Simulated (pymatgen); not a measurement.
# What a change of the lattice constants does to the lines of KI

KI in the cubic space group Fm3̄m; a = 7.066 Å. Kinematic patterns for Cu Kα₁ radiation (1.5406 Å), computed for this cell and for copies with all axes scaled by −1.0 % and +0.5 %.

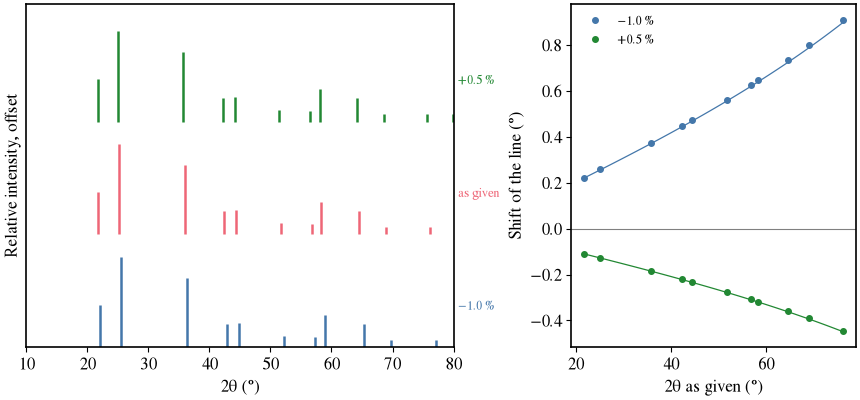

When every axis shrinks by 1.0 %, (111) at 21.77° moves by 0.22° and (440) at 76.15° by 0.91°. Differentiating Bragg's law gives Δ(2θ) = −2 tan θ · Δd/d (the curves on the right), so the same strain shifts lines at high angles most. That's why lattice constants are best taken from them.

What the underlying runs cost (pymatgen, X-ray powder pattern, KI): 3 runs, 2.4 to 2.5 s each, on 1 thread of Arm Neoverse N1, shared host.
